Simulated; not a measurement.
**Spin Hall response of TaNi3**

Aim: the intrinsic spin Hall conductivity of TaNi3 and its change with filling.

Program: an electronic-structure code. Level of theory: LDA, plane waves, spinors with spin–orbit coupling; Wannier interpolation. Results are calculated unless marked as measured.

### 1. Starting point

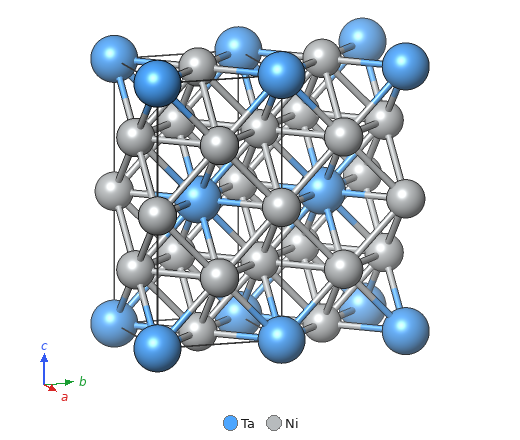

The starting structure, seen slightly off an axis (tantalum blue, nickel light grey). 1×2×1 cells are drawn. This picture shows the conventional cell, with its axes. Some periodic images of atoms are drawn too.

Coordinates:

```cif
data_structure
_symmetry_space_group_name_H-M 'I4/mmm'
_symmetry_Int_Tables_number 139
_cell_length_a 3.6270
_cell_length_b 3.6270
_cell_length_c 7.4550
_cell_angle_alpha 90.000
_cell_angle_beta 90.000
_cell_angle_gamma 90.000
_cell_volume 98.07
loop_
_atom_site_label
_atom_site_type_symbol
_atom_site_symmetry_multiplicity
_atom_site_Wyckoff_symbol
_atom_site_fract_x
_atom_site_fract_y
_atom_site_fract_z
_atom_site_occupancy
Ta1 Ta 2 a 0.00000 0.00000 0.00000 1
Ni1 Ni 4 d 0.00000 0.50000 0.25000 1
Ni2 Ni 2 b 0.50000 0.50000 0.00000 1
```

The cell is taken from the Crystallography Open Database. 

### 2. SCF on spinors

Anomalous and spin Hall currents need spin–orbit coupling here, so the states are spinors from the start. The run fixes the density and the energy scale for the windows of the Wannier step. With the coupling on, the direction of the moments lowers the symmetry and decides which components may be finite. A path through the zone is solved too, as a test for the model.

Starting order: parallel moments, majority spin along (0.00, 0.00, 1.00).

File input.yaml:

```yaml
crystal:
  lattice:
    - [-1.8135, 1.8135, 3.7275]
    - [1.8135, -1.8135, 3.7275]
    - [1.8135, 1.8135, -3.7275]
  atoms:
    - { symbol: Ta, position: [0.0, 0.0, 0.0] }
    - { symbol: Ni, position: [0.75, 0.25, 0.5], spin: 1.0, spin_axis: [0.0, 0.0, 1.0] }
    - { symbol: Ni, position: [0.25, 0.75, 0.5], spin: 1.0, spin_axis: [0.0, 0.0, 1.0] }
    - { symbol: Ni, position: [0.5, 0.5, 0.0], spin: 1.0, spin_axis: [0.0, 0.0, 1.0] }
kpoints:
  mp_grid: { grid: [7, 7, 7] }
  band_path:
    path:
      - [0.0, 0.0, 0.0]
      - [0.0, 0.0, 0.5]
      - [0.25, 0.25, 0.25]
      - [0.0, 0.5, 0.0]
      - [0.0, 0.0, 0.0]
      - [0.5, 0.5, -0.5]
    npoints: 15
scf:
  occupations: { method: fermi_dirac, width: 0.05 }
  n_extra_bands: 39
  max_iter: 120
hamiltonian:
  xc: lda
  pseudopotentials: { kind: nc_fr }
magnetization:
  noncollinear: true
  spin_orbit: true
basis:
  ecutwfc: 930.0
output:
  write_bands: true
  eigenvalues: true
checkpoint:
  write: ck
```

The run is started by

```
$ dft run input.yaml --threads 2 --pin off --max-ram 5120MiB --backend cpu --events-out ev --progress --plain --runs-dir out
```

The log of the run:

```text
Error: no pseudopotential record for Ta at <dir> Nothing was run.
  By this build's list the table `kind: nc_fr`, `accuracy: standard` of `hamiltonian.pseudopotentials` has no Ta in this build's library.
Fix: name a record of your own for Ta alone.
  For LDA this build's library has no other record for Ta that a `kind: nc_fr` deck can take. What follows is what a deck of another `kind` or functional would find; either is another calculation.
  For LDA it has Ta in tables that a scalar-relativistic kind selects in `hamiltonian.pseudopotentials`:
    kind: nc       accuracy: standard or stringent
    kind: paw      source: jth
  For PBE (`xc_functional: pbe` under `hamiltonian.pseudopotentials`) it has Ta under
    kind: nc_fr    accuracy: standard or stringent
    kind: paw_fr   source: dft (records made by j only under `magnetization.spin_orbit: true`) (the limits of `source: dft`: that key's Limitations)
  For PBEsol (`xc_functional: pbesol` under `hamiltonian.pseudopotentials`) it has Ta under
    kind: nc_fr    accuracy: standard or stringent
  To change Ta alone, name a record of the deck's `kind` under `hamiltonian.pseudopotentials.paw`, as `Ta: <path>` (`python -m dft.pseudopotential add <file.upf> <file.paw>` makes one from a UPF file).
  `python` is the interpreter of the environment that holds the engine's wheel, or a checkout's `.venv/bin/python`.
```

Wall time 0.04 s (2 threads of Intel Xeon 6975P-C (Granite Rapids), shared host); peak memory 0.093 GiB.

The run ended with an error.

The program's message: “Error: no pseudopotential record for Ta at <dir> Nothing was run.”

### 3. Outcome

| Quantity | Value |
| --- | --- |
| Hall conductivities | none obtained |

The self-consistent run ended with an error, so no Wannier model was built.

[Logs and program files are shortened in this print: banners, set-up blocks, solver, clock and traceback lines can be left out without a mark of their own.]

[Logs are printed without paths, hosts, clocks, repeated set-up lines and the standing remarks that a program may print on its own settings, such as how far it seeks lower states.]

[Hosts, paths, dates, database ids (printed as entryN), source tags and the programs' standing remarks are cut or masked in the printed files.]

[Where a cell is said to come from a database of computed structures, the database is the Materials Project.]

[Lattice constants of own cells that a recipe calls measured were typed without a cited source.]
